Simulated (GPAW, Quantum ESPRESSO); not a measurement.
# O K-edge XANES of LaGaO3 (Pm-3m), part 4 of 4

Do two independent programs agree on the O K edge of LaGaO3 (Pm-3m)? The same cell and functional are run with XSpectra and with GPAW.

Quantum ESPRESSO 7.5 and GPAW 26.7.0; core-hole supercells, plane-wave PAW LDA.

So far. Step 12 (Ground state of the crystal (GPAW)): The mesh shows a gap of 3.26 eV, so the hole is first treated in a charged cell, without the excited electron. Step 13 (Spectrum without a core hole, O atom 3 (GPAW)): Main maxima below 24 eV (height): 1.1 eV (0.61), 4.1 eV (2.58), 9.5 eV (1.79), 11.8 eV (1.65), 19.0 eV (0.69) and 23.5 eV (0.65). 

## Step 15: Spectrum with FCH, O atom 3 (GPAW)

Level of this step: X-ray absorption from dipole matrix elements to empty bands, plane-wave PAW LDA (GPAW).

The holes are 5.5 Å apart. The excited electron is left out and a uniform background balances the charge. After the field has converged, empty bands are computed with the density fixed and the dipole matrix elements are summed.

File xas.py:

```python
import numpy as np
from ase import Atoms
from ase.parallel import parprint, paropen
from gpaw import GPAW, PW, FermiDirac, Mixer, MixerDif, setup_paths
from gpaw.test import gen
setup_paths.insert(0, '.')
gen('O', name='fch1s', xcname='LDA', corehole=(1, 0, 1), write_xml=True)
from gpaw.mpi import world
world.barrier()

atoms = Atoms('La2Ga2O6',
    cell=[[3.913456, 0, 3.913456],
     [0, 3.913456, 3.913456],
     [-3.913456, 0, 3.913456]],
    scaled_positions=[[0.25, 0.5, 0.75],
     [0.75, 0.5, 0.25],
     [0, 0, 0],
     [0.5, 0, 0.5],
     [0.25, 0, 0.75],
     [0.75, 0, 0.25],
     [0.25, 0, 0.25],
     [0.75, 0, 0.75],
     [0.75, 0.5, 0.75],
     [0.25, 0.5, 0.25]],
    pbc=True)
atoms.calc = calc = GPAW(legacy_gpaw=True, mode=PW(500, force_complex_dtype=True), xc='LDA', setups={4: 'fch1s'},
    kpts={'size': (5, 5, 5), 'gamma': True}, occupations=FermiDirac(0.02),
    charge=0, mixer=Mixer(0.1, 5, 50), maxiter=150,
    convergence={'density': 0.0001, 'eigenstates': 1e-6}, txt='scf.txt')
energy = atoms.get_potential_energy() + calc.get_reference_energy()
ef = calc.get_fermi_level()
out = dict(energy=energy, fermi=ef, forces=atoms.get_forces().tolist())
parprint(f'all-electron energy {energy:.4f} eV, Fermi level {ef:.4f} eV')
ev = np.array([[calc.get_eigenvalues(k, s) for k in range(len(calc.get_ibz_k_points()))] for s in range(calc.get_number_of_spins())])
out['homo'], out['lumo'], out['counts'] = ev[ev < ef].max(), ev[ev > ef].min(), sorted(set((ev < ef).sum((0, 2)).tolist()))
out['filled'] = (ev[:, 0] < ef).sum(1).tolist()

from ase.units import Ha
from gpaw.xas import dipole_matrix_elements
nb = int(calc.get_number_of_electrons() / 2) + 84
top, nb = nb, nb + 8 + nb // 12
nscf = calc.fixed_density(kpts={'size': (6, 6, 6), 'gamma': True}, nbands=nb,
    convergence={'bands': top, 'eigenstates': 5e-3}, maxiter=60, txt='nscf.txt')
cell = atoms.cell.array
ops = [cell.T @ U.T @ np.linalg.inv(cell.T) for U in nscf.wfs.kd.symmetry.op_scc]
filled = [32]  # bands filled in the ground state, by spin
E = np.arange(-6, 34, 0.1)
fwhm = np.interp(E, [4, 25], [0.9, 3.5])
Y, X, zero, highest = 0, 0, 1e9, 1e9
for spin in range(nscf.get_number_of_spins()):
    wfs = nscf.wfs
    mine = wfs.bd.get_slice()  # this rank's bands
    A = dipole_matrix_elements(wfs.setups[4])
    eps = np.zeros((wfs.kd.nibzkpts, nb))
    d = np.zeros((3, A.shape[1], wfs.kd.nibzkpts, nb), complex)
    for kpt in wfs.kpt_u:
        if kpt.s == spin and 4 in kpt.P_ani:
            eps[kpt.k, mine] = kpt.eps_n * Ha
            d[:, :, kpt.k, mine] = (kpt.weight * wfs.nspins / 2) ** 0.5 * np.inner(A, kpt.P_ani[4])
    world.sum(eps)
    world.sum(d)
    T = np.einsum('amkn,bmkn->abkn', d, d.conj()).real
    T = sum(np.einsum('ai,ijkn,bj->abkn', R, T, R) for R in ops) / len(ops)
    empty = np.ones_like(eps, bool) & (np.arange(nb) >= filled[spin])
    zero, highest = min(zero, eps[empty].min()), min(highest, eps[:, top - 1].min())
    lines = [(eps, T, empty)] if spin == 0 else lines + [(eps, T, empty)]
for eps, T, empty in lines:
    f = np.einsum('aakn->akn', T).reshape(3, -1)
    x = eps.ravel() - zero
    w = np.interp(x, E, fwhm) / 2.35482
    g = np.exp(-0.5 * ((E[:, None] - x) / w) ** 2) / (w * (2 * np.pi) ** 0.5)
    Y = Y + (f * empty.ravel()) @ g.T
    X = X + (f * ~empty.ravel()) @ g.T
out.update(E=E.round(2).tolist(), xas=Y.tolist(), xes=X.tolist(), zero=zero, valid=highest - zero, nk=len(eps), nb=nb)
for i in range(0, len(E), 10):
    parprint(f'{E[i]:7.2f}', *(f'{v:10.3e}' for v in Y[:, i]))
import json
with paropen('out.json', 'w') as f:
    json.dump(out, f)
```

Run with:

```bash
$ OMP_NUM_THREADS=1 mpirun -n 4 gpaw python xas.py
```

Numbers of over 12 decimals in the logs are rounded to 6 here.

The log of the run:

```text
Input parameters:
  convergence: {density: 0.0001,
                eigenstates: 1e-06}
  kpts: {gamma: True,
         size: (5, 5, 5)}
  maxiter: 150
  mixer: {backend: pulay,
          beta: 0.1,
          method: separate,
          nmaxold: 5,
          weight: 50}
  mode: {ecut: 500.0,
         force_complex_dtype: True,
         name: pw}
  occupations: {fixmagmom: False,
                name: fermi-dirac,
                width: 0.02}
  setups: {4: fch1s}

Initialize ...

[... PAW data sets ...]

Reference energy: -579110.139712  # eV

Spin-paired calculation

[... convergence settings ...]
Symmetries present (total): 8
  [... symmetry matrices ...]

125 k-points: 5 x 5 x 5 Monkhorst-Pack grid
18 k-points in the irreducible part of the Brillouin zone
       k-points in crystal coordinates                weights
   0:     0.00000000    0.00000000    0.00000000          1/125
   1:     0.20000000    0.00000000   -0.20000000          2/125
   2:     0.20000000    0.20000000    0.00000000          8/125
   3:     0.20000000    0.20000000    0.20000000          4/125
   4:     0.20000000    0.40000000    0.20000000          4/125
   5:     0.40000000   -0.40000000   -0.20000000          8/125
   6:     0.40000000    0.00000000   -0.40000000          2/125
   7:     0.40000000    0.00000000    0.20000000          8/125
   8:     0.40000000    0.00000000    0.40000000          4/125
   9:     0.40000000    0.20000000   -0.40000000          8/125
          ...
  17:     0.40000000    0.40000000    0.40000000          4/125

Wave functions: Plane wave expansion
  Cutoff energy: 500.000 eV
  Number of coefficients (min, max): 3018, 3071
  Pulay-stress correction: 0.000000 eV/Ang^3 (de/decut=0.000000)
  Using FFTW library
  Wavefunction extrapolation:
    Improved wavefunction reuse through dual PAW basis

Occupation numbers: Fermi-Dirac:
  width: 0.0200  # eV

Eigensolver
   Davidson(niter=2)

Densities:
  Coarse grid: 30*30*30 grid
  Fine grid: 60*60*60 grid
  Total Charge: 1.000000

Density mixing:
  Method: separate
  Backend: pulay
  Linear mixing parameter: 0.1
  old densities: 5
  Width of damping distribution: 1.1
  Damping of long wavelength oscillations: 50

[... Hamiltonian set-up ...]
Number of atoms: 10
Number of atomic orbitals: 72
Number of bands in calculation: 43
Number of valence electrons: 64
Bands to converge: occupied

... initialized

Initializing position-dependent things.

Density initialized from atomic densities
Creating initial wave functions:
  43 bands from LCAO basis set

             O

        La        La

            O
             O
       O    Ga   O

            O

            Ga

Atomic positions and initial magnetic moments

Positions:
   0 La    -1.956728    1.956728    5.870184    ( 0.0000,  0.0000,  0.0000)
   1 La     1.956728    1.956728    5.870184    ( 0.0000,  0.0000,  0.0000)
   2 Ga     0.000000    0.000000    0.000000    ( 0.0000,  0.0000,  0.0000)
   3 Ga     0.000000    0.000000    3.913456    ( 0.0000,  0.0000,  0.0000)
   4 O     -1.956728    0.000000    3.913456    ( 0.0000,  0.0000,  0.0000)
   5 O      1.956728    0.000000    3.913456    ( 0.0000,  0.0000,  0.0000)
   6 O      0.000000    0.000000    1.956728    ( 0.0000,  0.0000,  0.0000)
   7 O      0.000000    0.000000    5.870184    ( 0.0000,  0.0000,  0.0000)
   8 O      0.000000    1.956728    7.826912    ( 0.0000,  0.0000,  0.0000)
   9 O      0.000000    1.956728    3.913456    ( 0.0000,  0.0000,  0.0000)

Unit cell:
           periodic     x           y           z      points  spacing
  1. axis:    yes    3.913456    0.000000    3.913456    30     0.1506
  2. axis:    yes    0.000000    3.913456    3.913456    30     0.1304
  3. axis:    yes   -3.913456    0.000000    3.913456    30     0.1506

  Lengths:   5.534463   5.534463   5.534463
  Angles:   60.000000  90.000000  60.000000

Effective grid spacing dv^(1/3) = 0.1644

iter:   1  -119.229322
iter:   2  -113.210877   +0.01  -0.80
iter:   3  -105.726927   +0.52  -0.90
iter:   4  -105.908302   +0.01  -1.27
iter:   5  -105.941549   -0.48  -1.41
iter:   6  -105.803327   -0.62  -1.71
iter:   7  -105.803281   -0.96  -2.12
iter:   8  -105.884262   -0.75  -2.15
iter:   9  -105.820842   -1.39  -1.91
iter:  10  -105.855197   -1.49  -2.05
iter:  11  -106.259305   -0.91  -1.98
iter:  12  -105.745601   -1.09  -1.62
iter:  13  -105.762003   -1.69  -2.37
iter:  14  -105.772314c  -1.50  -2.50
iter:  15  -105.775178c  -2.00  -2.43
iter:  16  -105.770232c  -2.28  -2.42
iter:  17  -105.770291c  -2.76  -2.67
iter:  18  -105.779672c  -2.18  -2.72
iter:  19  -105.782113c  -2.01  -2.58
iter:  20  -105.777668c  -2.36  -2.43
[...]
iter:  34  -105.768833c  -4.13  -3.67
iter:  35  -105.768871c  -4.05  -3.57
iter:  36  -105.768769c  -4.50  -3.46
iter:  37  -105.768770c  -5.46  -4.37c
iter:  38  -105.768773c  -5.33  -4.46c
iter:  39  -105.768771c  -6.08c -4.33c

Converged after 39 iterations.

Dipole moment: (-0.722968, -0.000000, -0.000000) |e|*Ang

Energy contributions relative to reference atoms: (reference = -579110.139712)

Kinetic:        +60.516433
Potential:      -78.853286
External:        +0.000000
XC:             -86.893460
Entropy (-ST):   -0.000000
Local:           -0.538458
SIC:             +0.000000
--------------------------
Free energy:   -105.768771
Extrapolated:  -105.768771

Showing only first 2 kpts
 Kpt  Band  Eigenvalues  Occupancy
  0    30      8.59274    2.00000
  0    31      8.59275    2.00000
  0    32     11.04770    0.00000
  0    33     11.68940    0.00000

  1    30      8.24777    2.00000
  1    31      8.51403    2.00000
  1    32     11.75604    0.00000
[...]
Fermi level: 9.68151

Gap: 2.455 eV
Transition (v -> c):
  (s=0, k=0, n=31, [0.00, 0.00, 0.00]) -> (s=0, k=0, n=32, [0.00, 0.00, 0.00])
No difference between direct/indirect transitions

Forces in eV/Ang:
  0 La   -0.00000    0.00000    0.00000
  1 La   -0.00000   -0.00000   -0.00000
  2 Ga   -2.98053    0.00000    0.00000
  3 Ga    2.98053    0.00000    0.00000
  4 O     0.00000    0.00000    0.00000
  5 O     0.00000    0.00000   -0.00000
  6 O     0.00000    0.00000    0.00000
  7 O     0.00000    0.00000   -0.00000
  8 O     0.00000    0.00000   -0.00000
  9 O     0.00000   -0.00000   -0.00000
Scalar-relativistic atomic LDA calculation for O (Oxygen, Z=8)
Core hole in 1s state (1s occupation: 1.0)
300 radial gridpoints.
|------------------------------------------------|
|------------------------------------------------|
[... the atom generator's iteration count ...]

Energy contributions:
-------------------------
Kinetic:      +54.046737
XC:            -5.876031
Potential:   -102.458324
-------------------------
Total:        -54.287618

state      eigenvalue         ekin         rmax
-----------------------------------------------
1s^1.0 :   -21.731873    30.611423        0.127
2s^2.0 :    -1.594915     4.066245        0.801
2p^4.0 :    -1.067100     3.825706        0.682
-----------------------------------------------
(units: Bohr and Hartree)

Generating PAW setup
Kinetic energy of the core from tauc = 30.636371
Cutoffs:
rc(s)=1.300
rc(p)=1.130
rc(d)=1.170
rc(vbar)=1.300
rc(comp)=1.260
rc(nct)=1.300

Kinetic energy of the core states: 30.611423
Charge: 1.0
Core electrons: 1.0
Valence electrons: 6.0
Pseudo-core charge: 0.000198
Shape function alpha=6.299
Pseudo-electron charge 5.280306
state    eigenvalue         norm
--------------------------------
2s(2) :    -1.594915     1.065643
*s    :    -0.594915
2p(4) :    -1.067100     0.787205
*p    :    -0.067100
*d    :     0.000000
--------------------------------

Diagonalizing with gridspacing h=0.050

state   all-electron     PAW
-------------------------------
2s:      -1.594915    -1.596334
2p:      -1.067100    -1.073375
*d:                   -0.060686
*f:                   -0.013559
-------------------------------
all-electron energy -579215.9085 eV, Fermi level 9.6815 eV
[...]
31.00  1.117e-05  7.879e-05  7.879e-05
  32.00  1.301e-05  6.413e-05  6.413e-05
  33.00  1.662e-05  4.922e-05  4.922e-05
```

The O K spectrum, O atom 3, full core hole (charged cell) (energy from the lowest empty level; intensity scaled to a mean of 1 over the first 20 eV):

```tsv
E (eV)	intensity
-2.0	0.00
-0.5	0.00
1.0	0.50
2.5	1.47
4.0	2.12
5.5	0.68
7.0	0.58
8.5	1.87
10.0	1.53
11.5	1.32
13.0	0.95
14.5	0.40
16.0	0.30
17.5	0.55
19.0	0.72
20.5	0.70
22.0	0.68
23.5	0.70
25.0	0.66
26.5	0.66
```

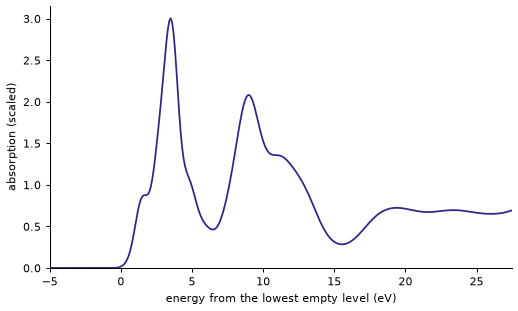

The O K edge, O atom 3, full core hole (charged cell): main maxima at 3.5, 9.0 and 19.4 eV.

Main maxima below 24 eV (height): 3.5 eV (3.00), 9.0 eV (2.08) and 19.4 eV (0.72). 

The hole costs E(hole) − E(ground) = 523.34 eV, and the lowest empty level of the hole cell on the spectrum's mesh lies at 11.05 eV, which puts the zero at 534.39 eV. With the free-atom term of -8.83 eV for this edge, the photon energy is 525.56 eV.

## Step 16: Excitation energy, O atom 3 (GPAW)

With the excited electron kept in the cell the system stays neutral, and the energy difference is an excitation energy by itself. In a small cell that electron takes up a good share of the lowest empty band, or all of one, which shifts the value from the true onset.

Changed against the first core-hole run: core hole to XCH, with the smearing that suits a partly filled band.

File scf.py:

```python
import numpy as np
from ase import Atoms
from ase.parallel import parprint, paropen
from gpaw import GPAW, PW, FermiDirac, Mixer, MixerDif, setup_paths
from gpaw.test import gen
setup_paths.insert(0, '.')
gen('O', name='fch1s', xcname='LDA', corehole=(1, 0, 1), write_xml=True)
from gpaw.mpi import world
world.barrier()

atoms = Atoms('La2Ga2O6',
    cell=[[3.913456, 0, 3.913456],
     [0, 3.913456, 3.913456],
     [-3.913456, 0, 3.913456]],
    scaled_positions=[[0.25, 0.5, 0.75],
     [0.75, 0.5, 0.25],
     [0, 0, 0],
     [0.5, 0, 0.5],
     [0.25, 0, 0.75],
     [0.75, 0, 0.25],
     [0.25, 0, 0.25],
     [0.75, 0, 0.75],
     [0.75, 0.5, 0.75],
     [0.25, 0.5, 0.25]],
    pbc=True)
atoms.calc = calc = GPAW(legacy_gpaw=True, mode=PW(500, force_complex_dtype=True), xc='LDA', setups={4: 'fch1s'},
    kpts={'size': (5, 5, 5), 'gamma': True}, occupations=FermiDirac(0.04),
    charge=-1, mixer=Mixer(0.1, 5, 50), maxiter=150,
    convergence={'density': 0.0001, 'eigenstates': 1e-6}, txt='scf.txt')
energy = atoms.get_potential_energy() + calc.get_reference_energy()
ef = calc.get_fermi_level()
out = dict(energy=energy, fermi=ef, forces=atoms.get_forces().tolist())
parprint(f'all-electron energy {energy:.4f} eV, Fermi level {ef:.4f} eV')
ev = np.array([[calc.get_eigenvalues(k, s) for k in range(len(calc.get_ibz_k_points()))] for s in range(calc.get_number_of_spins())])
out['homo'], out['lumo'], out['counts'] = ev[ev < ef].max(), ev[ev > ef].min(), sorted(set((ev < ef).sum((0, 2)).tolist()))
out['filled'] = (ev[:, 0] < ef).sum(1).tolist()
import json
with paropen('out.json', 'w') as f:
    json.dump(out, f)
```

Run with:

```bash
$ OMP_NUM_THREADS=1 mpirun -n 4 gpaw python scf.py
```

The log of the run:

```text
Input parameters:
  charge: -1
  convergence: {density: 0.0001,
                eigenstates: 1e-06}
  kpts: {gamma: True,
         size: (5, 5, 5)}
  maxiter: 150
  mixer: {backend: pulay,
          beta: 0.1,
          method: separate,
          nmaxold: 5,
          weight: 50}
  mode: {ecut: 500.0,
         force_complex_dtype: True,
         name: pw}
  occupations: {fixmagmom: False,
[...]
2s(2) :    -1.594915     1.065643
*s    :    -0.594915
2p(4) :    -1.067100     0.787205
*p    :    -0.067100
*d    :     0.000000
--------------------------------

Diagonalizing with gridspacing h=0.050

state   all-electron     PAW
-------------------------------
2s:      -1.594915    -1.596334
2p:      -1.067100    -1.073375
*d:                   -0.060686
*f:                   -0.013559
-------------------------------
all-electron energy -579203.7870 eV, Fermi level 12.5125 eV
[key lines of the parts left out:]
Converged after 36 iterations.
Dipole moment: (-0.620524, -0.000000, -0.000000) |e|*Ang
Free energy:    -93.655909
Fermi level: 12.51248
```

The total-energy difference is 535.46 eV. With the free-atom term of -8.83 eV for this edge, the photon energy is 526.63 eV.

## Step 17: The two programs side by side

The line shapes differ (Lorentzian half width 0.4 eV up to 4 eV, rising linearly to 1.75 eV at 25 eV (not a setting of the program: the run's 0.4 eV curve was folded afterwards with a further Lorentzian above 4 eV), against Gaussian full width 0.9 eV up to 4 eV, rising linearly to 3.5 eV at 25 eV), so both get a further Gaussian of 1.5 eV full width before they are compared; the Lorentzian tails remain.

```tsv
E (eV)	XSpectra	GPAW
-2.00	0.07	0.00
-1.25	0.10	0.00
-0.50	0.16	0.03
0.25	0.33	0.17
1.00	0.65	0.50
1.75	1.06	0.96
2.50	1.60	1.62
3.25	2.02	2.22
4.00	1.83	1.99
4.75	1.31	1.26
5.50	0.94	0.77
6.25	0.82	0.59
7.00	0.92	0.72
7.75	1.21	1.17
8.50	1.51	1.68
9.25	1.57	1.82
10.00	1.43	1.61
10.75	1.29	1.40
11.50	1.17	1.29
12.25	1.03	1.15
13.00	0.89	0.93
13.75	0.73	0.67
14.50	0.59	0.45
15.25	0.50	0.34
16.00	0.47	0.34
16.75	0.50	0.42
17.50	0.55	0.54
18.25	0.60	0.65
19.00	0.62	0.70
19.75	0.60	0.71
20.50	0.56	0.70
21.25	0.52	0.68
22.00	0.50	0.68
22.75	0.48	0.69
23.50	0.48	0.69
24.25	0.50	0.68
25.00	0.53	0.67
25.75	0.56	0.66
26.50	0.60	0.66
27.25	0.65	0.67
```

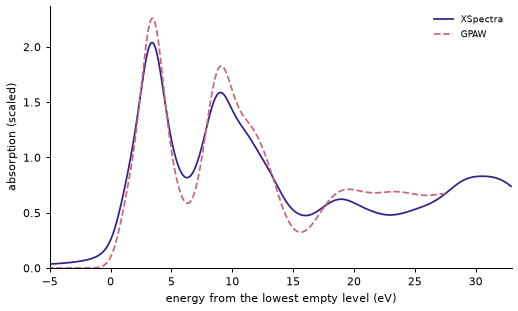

XSpectra and GPAW after a common extra broadening.

```tsv
	XSpectra	GPAW
k mesh of the spectrum	6×6×6	6×6×6
cutoff (eV)	1020	500
highest intensity below 16 eV after the common broadening, eV (height)	3.4 (2.04)	3.4 (2.26)
zero, corrected photon energy (eV)	525.5	525.6
core time, hole field and spectrum	37 min	-
```

## Step 18: What the core hole does

XSpectra's curves. Both curves are counted from their own zero, so only the shift of weight within the empty states shows.

```tsv
E (eV)	no hole	FCH
-2.0	0.05	0.05
-1.0	0.07	0.08
0.0	0.17	0.16
1.0	0.61	0.61
2.0	0.73	1.03
3.0	1.56	2.08
4.0	2.14	1.75
5.0	1.19	1.05
6.0	0.63	0.71
7.0	0.74	0.74
8.0	1.09	1.29
9.0	1.65	2.16
10.0	1.68	1.36
11.0	1.60	1.45
12.0	1.66	1.08
13.0	1.19	1.07
14.0	0.65	0.59
15.0	0.44	0.40
16.0	0.35	0.33
17.0	0.52	0.42
18.0	0.65	0.67
19.0	0.81	0.81
20.0	0.60	0.63
21.0	0.40	0.51
22.0	0.44	0.47
23.0	0.34	0.37
24.0	0.43	0.47
25.0	0.59	0.55
26.0	0.39	0.55
27.0	0.42	0.55
28.0	0.52	0.76
29.0	0.80	1.18
30.0	0.76	0.92
31.0	0.87	0.95
32.0	1.10	1.11
```

With each curve scaled to its own mean, the area from −2 to 6 eV with the hole is 7.3 against 6.7, and the centre of weight from −1 to 20 eV moves by -0.5 eV (first and strongest maxima below 20 eV: 4.1 eV (2.19), 9.6 eV (1.77) and 12.0 eV (1.67) without the hole, 3.5 eV (2.50), 8.9 eV (2.19) and 11.1 eV (1.46) with it); the shape changes all the same, by 25 % r.m.s.

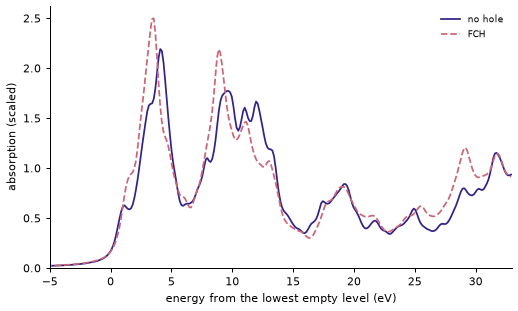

The O K edge with and without the core hole, each from its own zero; the highest intensity below 16 eV lies at 3.5 eV with the hole.

## Step 19: Outcome

* absorber and edge: O K, atom 3 of the ground-state input (counted from 1)
* surroundings: 2 Ga at 1.96 Å (linear, site symmetry 4/mmm)
* highest intensity below 16 eV (XSpectra, narrow line): 3.5 eV above the zero, height 2.50
* photon energy of the zero, with the added terms: 525.5 eV (raw 534.3 eV; LDA puts this hole about 4 eV below PBE, itself good to a few eV)

What this shows: The two programs agree on the overall shape: 12 % r.m.s. remains over the first 14 eV after a relative shift of 0.0 eV, and their photon-energy zeros differ by 0.1 eV. What differs may come from the PAW partial waves, meshes, cutoffs and line shapes. In XSpectra the O K edge of atom 3, with 2 Ga at 1.96 Å (linear, site symmetry 4/mmm), has its highest intensity of the first 16 eV at 3.5 eV above the zero, near 529 eV in photon energy (LDA puts this hole about 4 eV below PBE, itself good to a few eV), 2.5 times the mean level of the first 20 eV (Lorentzian half width 0.4 eV). In XSpectra: With each curve scaled to its own mean, the area from −2 to 6 eV with the hole is 7.3 against 6.7, and the centre of weight from −1 to 20 eV moves by -0.5 eV (first and strongest maxima below 20 eV: 4.1 eV (2.19), 9.6 eV (1.77) and 12.0 eV (1.67) without the hole, 3.5 eV (2.50), 8.9 eV (2.19) and 11.1 eV (1.46) with it); the shape changes all the same, by 25 % r.m.s. In GPAW: With each curve scaled to its own mean, the area from −2 to 6 eV with the hole is 7.3 against 6.7, and the centre of weight from −1 to 20 eV moves by -0.4 eV (first and strongest maxima below 20 eV: 1.1 eV (0.61), 4.1 eV (2.58), 9.5 eV (1.79) and 11.8 eV (1.65) without the hole, 3.5 eV (3.00), 9.0 eV (2.08) and 19.4 eV (0.72) with it); the shape changes all the same, by 28 % r.m.s. In XSpectra the neutral-cell energy lies +1.0 eV from the charged-cell zero, a gap made of the charged-cell error and of where the added electron settles. In GPAW the neutral-cell energy lies +1.1 eV from the charged-cell zero, a gap made of the charged-cell error and of where the added electron settles. The holes are only 5.5 Å apart, so the shape is probably not converged with cell size; no larger cell was run here. The structure is a computed Materials Project entry and may be a hypothetical form.

[Banner, clock and machine lines of the logs are left out without a mark of their own.]

[Logs are printed without paths, hosts, clocks, repeated set-up lines and the standing remarks that a program may print on its own settings, such as how far it seeks lower states.]

[Hosts, paths, dates, database ids (printed as entryN), source tags and the programs' standing remarks are cut or masked in the printed files.]

[Lists of maxima count a maximum above −3 eV only where it reaches 4 % of the highest in the window and stands out from its surroundings by 2 % of it (1.5 % where it reaches 55 %); shoulders and weaker maxima are passed over, and of the rest the first, up to two pre-edge ones and the few strongest are named.]
